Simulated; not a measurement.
# Charge state +1 of H_i (4-fold void) in MgH2 (P4_2/mnm), part 2 of 2

Aim: the structure, spin and electronic states of H_i (4-fold void) in MgH2 (P4_2/mnm) with charge +1. The model is a cell of 72 host atoms with 1 H put in.

Plane-wave PAW DFT, PBEsol; relaxation and single points of a defect supercell at fixed charge in a uniform background.

So far. Step 2 (Geometry, PBEsol): Among the atoms that came to bonding distance: H16–H73 0.78 Å (from 1.79).

### Step 3. Single point

Level of this step: plane-wave PAW DFT, PBEsol; single point of a charged defect supercell on the structure relaxed with PBEsol.

This run also reports how far each state near the gap is spread.

Contents of qp1.point/input.yaml:

```yaml
crystal:
  checkpoint: "../qp1.relax_smeared.run"
  host: checkpoint
total_charge: 1
basis:
  ecutwfc: 420
  xc_grid: 2
hamiltonian:
  xc: pbesol
kpoints:
  mp_grid: { grid: [1, 1, 1] }
scf:
  occupations: { method: fermi_dirac, width: 0.01 }
  max_iter: 80
output:
  forces: true
  eigenvalues: true
  charged_corrections:
    epsilon: [4.16, 4.16, 4.21]
    static_epsilon: [11.89, 11.89, 8.5]
    defect_position: [0.25, 0.0, 0.75]
  eigenstates: { localisation: true }
  populations: true
  band_densities: [{ bands: [v1, v1] }, { bands: [c1, c1] }]
  write_density: true
  write_potential: true
  volumetric_format: npy
checkpoint:
  read: "../qp1.relax_smeared.run"
  write: "../qp1.point.run"
  compress: false
  write_wavefunctions: false
  write_every: 100000
```

Run with:

```bash
$ dft run input.yaml --threads 4 --pin off --max-ram 7536MiB --backend cpu --events-out ev --progress --plain --runs-dir out
```

Numbers of over 12 decimals in the logs are rounded to 6 here.

What it wrote:

```text
[...]
crystal.checkpoint: the structure is that of <dir>, a `relax` run, at its step 17: its result, under pbesol at a charge of 1 e; 73 atoms read, 0 with a starting moment; crystal.structure_sha256 for this input is
[...]
Crystal: 73 atoms, lattice volume = 723.489 Å³
Basis set: ecut = 420 eV, 14111 PW (Γ), exchange–correlation on 120×120×128 points (8 copies of the dense FFT grid, shifted against one another)
Bands: 217, of which v1, the nominal top of the filled ones, is band 144 counted from 1 (143 counted from 0)
Symmetry: 1 space group operations
[...]
k-points: 1
[...]
SCF iter   1: F=—  HF=-46671.098782 eV  |F-HF|=—  |Δ(HF+E_count)|=         —  Δρ=1.50e-6  dr2=1.80e-8  ethr=1.97e-11  ⟨swp⟩=4.0  Hψ=511  notcnv=0
[...]
SCF iter   2: F=-46671.098782 eV  HF=-46671.098782 eV  |F-HF|=3.07e-9  |Δ(HF+E_count)|=   4.23e-9  Δρ=9.19e-7  dr2=7.19e-9  ethr=6.24e-12  ⟨swp⟩=6.0  Hψ=842  notcnv=0
SCF 1 converged in 2 iterations: F = -46671.098782 eV  dr2 = 7.19e-9
[...]
SCF converged after 2 iterations
Free energy (F): -46671.098782 eV
[...]
Internal energy: -46671.098782 eV  (E = F + TS)
E sigma→0 (E₀):  -46671.098782 eV
Fermi energy:    3.921243 eV
[...]
--- Forces (eV/Å), atoms counted from 1 ---
  atom   1  Mg    -0.00053206     0.00040167    -0.00012222
  atom   2  Mg     0.00049092     0.00048629     0.00016906
  [... 2 atoms left out ...]
  atom   5  H     -0.00032520     0.00024608    -0.00005152
  [... 7 atoms left out ...]
  atom  13  Mg    -0.00160863     0.00124384    -0.00024121
  atom  14  Mg     0.00045039     0.00044675    -0.00024844
  [... 1 atom left out ...]
  atom  16  H      0.00150231     0.00149092    -0.00006650
  atom  17  H     -0.00028389    -0.00005666     0.00003560
  [... 13 atoms left out ...]
  atom  31  Mg    -0.00022182    -0.00049734    -0.00014493
  [... 1 atom left out ...]
  atom  33  H      0.00058661     0.00027937     0.00042545
  [... 2 atoms left out ...]
  atom  36  H     -0.00070503     0.00007828     0.00007719
  [... 13 atoms left out ...]
  atom  50  Mg     0.00006500    -0.00011386    -0.00064820
  [... 22 atoms left out ...]
  atom  73  H     -0.00069576    -0.00090700     0.00013901
  max |Σ_I F_I| component: 3.95e-5 eV/Å
[...]
F Makov-Payne    = n/a  (the rows are of the electrons' constant alone; dft place-levels tells what screens the charge)
[...]
--- Band table (eV) ---
[...]
--- Löwdin populations: 73 sites ---
  site symbol       q [e]
     0     Mg      8.5570
     1     Mg      8.5622
  [... 2 atoms left out ...]
     4      H      1.6720
  [... 7 atoms left out ...]
    12     Mg      8.5653
    13     Mg      8.5622
  [... 1 atom left out ...]
    15      H      1.0093
    16      H      1.6720
  [... 13 atoms left out ...]
    30     Mg      8.5660
  [... 1 atom left out ...]
    32      H      1.6651
  [... 2 atoms left out ...]
    35      H      1.6745
  [... 13 atoms left out ...]
    49     Mg      8.5684
  [... 22 atoms left out ...]
    72      H      1.0086
  spilling = 0.006709 (of n_electrons = 288.000000)
--- Band densities, each state counted as filled ---
  window                                       electrons  max residual (eV)  cut levels
  bands: [v1, v1]                               2.000000             3.4e-9           0
  bands: [c1, c1]                               2.000000             3.2e-5           0
```

Run time: 1.5 s. Hardware: 4 threads of Intel Xeon 6975P-C (Granite Rapids), shared host; peak memory 0.88 GiB; 4.7 s of CPU time.

From eigenstates.tsv, first k-point; energies on the run's zero. The participation number counts the atoms that a state is spread over, of 73; bands count from 0.

| spin | band | energy (eV) | occupation | participation | largest share on | share |
| --- | --- | --- | --- | --- | --- | --- |
| both | 138 | 1.626 | 2.00 | 20.5 | H4 | 0.10 |
| both | 139 | 1.636 | 2.00 | 14.3 | H27 | 0.15 |
| both | 140 | 1.676 | 2.00 | 17.4 | H15 | 0.08 |
| both | 141 | 1.691 | 2.00 | 19.4 | H34 | 0.10 |
| both | 142 | 1.708 | 2.00 | 17.7 | H40 | 0.09 |
| both | 143 | 1.719 | 2.00 | 19.1 | H63 | 0.07 |
| both | 144 | 6.120 | 0.00 | 24.1 | H16 | 0.12 |
| both | 145 | 6.685 | 0.00 | 32.5 | H72 | 0.08 |
| both | 146 | 6.797 | 0.00 | 40.2 | H73 | 0.06 |
| both | 147 | 6.826 | 0.00 | 34.7 | Mg38 | 0.08 |
| both | 148 | 6.957 | 0.00 | 52.4 | H65 | 0.04 |

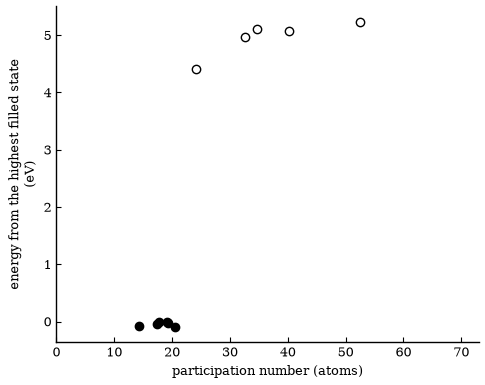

States next to the filling edge at the first k-point: energy against spread. Filled marks are occupied, open marks empty.

Under PBEsol at the zone centre alone, the highest filled state is spread over 19 of 73 atoms, and the lowest empty one, 4.40 eV above it, is spread over 24 of 73 atoms.

Löwdin populations of the atoms near the centre, and their excess over far atoms of the same element, which can also hold differences between inequivalent host sites (the log counts sites from 0):

| atom | distance from the centre (Å) | electrons | excess |
| --- | --- | --- | --- |
| H73 | 1.41 | 1.009 | -0.665 |
| H17 | 1.73 | 1.672 | -0.001 |
| H33 | 1.74 | 1.665 | -0.008 |
| H36 | 1.81 | 1.674 | 0.001 |
| H16 | 2.11 | 1.009 | -0.664 |
| Mg14 | 2.38 | 8.562 | 0.003 |
| Mg31 | 2.39 | 8.566 | 0.007 |
| Mg13 | 2.59 | 8.565 | 0.006 |

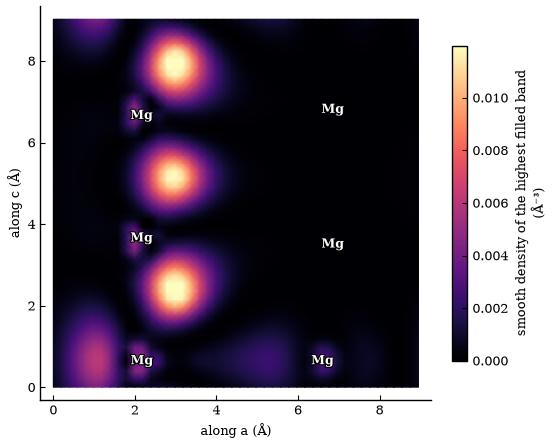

Smooth density of the highest filled band in the ac plane at fractional y = 0.000, through the centre, with atoms of Mg within 0.45 Å of it.

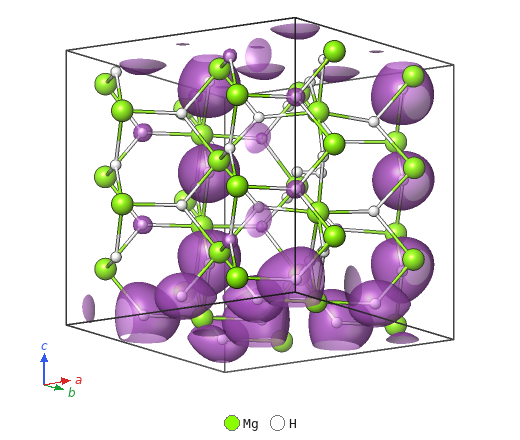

Surface of smooth density of the highest filled band = 0.0077 Å⁻³, which holds about 70 % of the integral of its size.

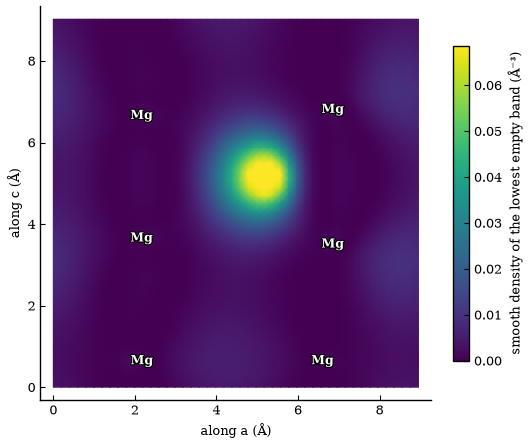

Smooth density of the lowest empty band in the ac plane at fractional y = 0.000, through the centre, with atoms of Mg within 0.45 Å of it.

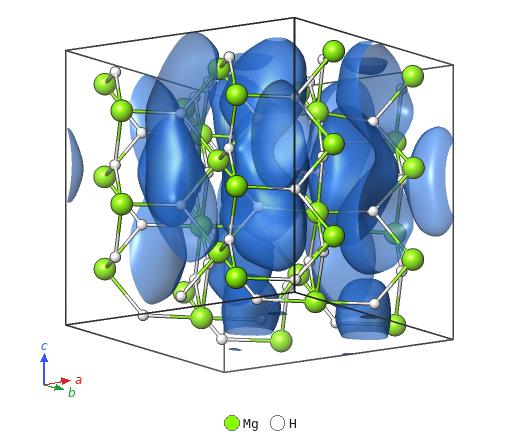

Surface of smooth density of the lowest empty band = 0.0036 Å⁻³, which holds about 70 % of the integral of its size.

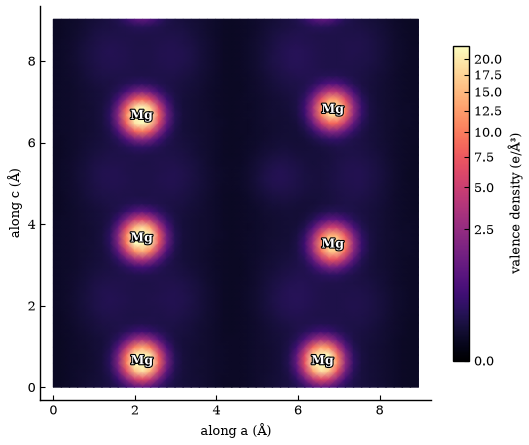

Valence density in the ac plane at fractional y = 0.000, through the centre, with atoms of Mg within 0.45 Å of it. It is the smooth field of the valence electrons, not physical close to the nuclei. The colour scale is stretched toward low values.

From the caveats of place-levels on the PBEsol run of this state at the zone centre alone, each cut to its opening words:

- charge +1: it parts from the run at its places by a charge that spreads by about 2.2 Å along one vector (1.6 Å or more is wide), by the spins about the atoms, where the [...]
- charge +1: its only k-point is the zone centre, where a defect's energies can be off by tenths of an eV or more
- charge +1: its displacements don't fall off away from the defect: farther atoms stand 0.043 Å off the host's places

### Step 4. Outcome

```
charge                                                                 : +1
total moment                                                           : none, the run has no spin polarisation
energy gained in the first finished relaxation of this state as set up : 2.56 eV, from the start as set up
largest displacement from the places given at the start                : 1.41 Å
neighbours of H73                                                      : H 0.78, Mg 2.23, Mg 2.34, Mg 2.34, H 2.45, H 2.45, H 2.46, H 2.46 Å
highest filled state at the first k-point                              : spread over 19 of 73 atoms
lowest empty state at the first k-point                                : 4.40 eV above it, spread over 24 of 73 atoms
```

At charge +1 the cell relaxes by 2.56 eV from its start (a figure that depends in part on that start) in its first finished relaxation; after the last one (PBEsol) atoms stand up to 1.41 Å from the places given at the start; at the first k-point the highest filled state is spread over 19 of 73 atoms and the lowest empty one lies 4.40 eV above it. place-levels (PBEsol) holds charge +1 at 0 μB. The energy fell by 2.557 eV from the randomly displaced start; against the sites as typed, H73 ends farthest off, by 1.41 Å, once the mean shift is taken out. H73 ends 1.41 Å from where it was put, so the defect's name tells the start alone. Against a neutral run at the same places, place-levels reads the difference in charge as wide (2.17 Å where it is widest against the cell, wide from 1.55 Å); the carrier so read can be that of either run. Limits: sampling at the zone centre alone can move energies of charged and open-shell states by tenths of an eV or more in cells of this size; the images are only 9.0 Å apart; PBEsol makes the gap too small and tends to spread out bound carriers.

[Logs are printed without paths, hosts, clocks, repeated set-up lines and the standing remarks that a program may print on its own settings, such as how far it seeks lower states.]

[Hosts, paths, dates, database ids (printed as entryN), source tags and the programs' standing remarks are cut or masked in the printed files.]

[A defect's name tells the site on which it was built; relaxed atoms can leave that site.]

[For some hosts the program warned that the k-mesh of the response run may be too coarse for force constants and the static dielectric constant; such warnings are not shown here.]
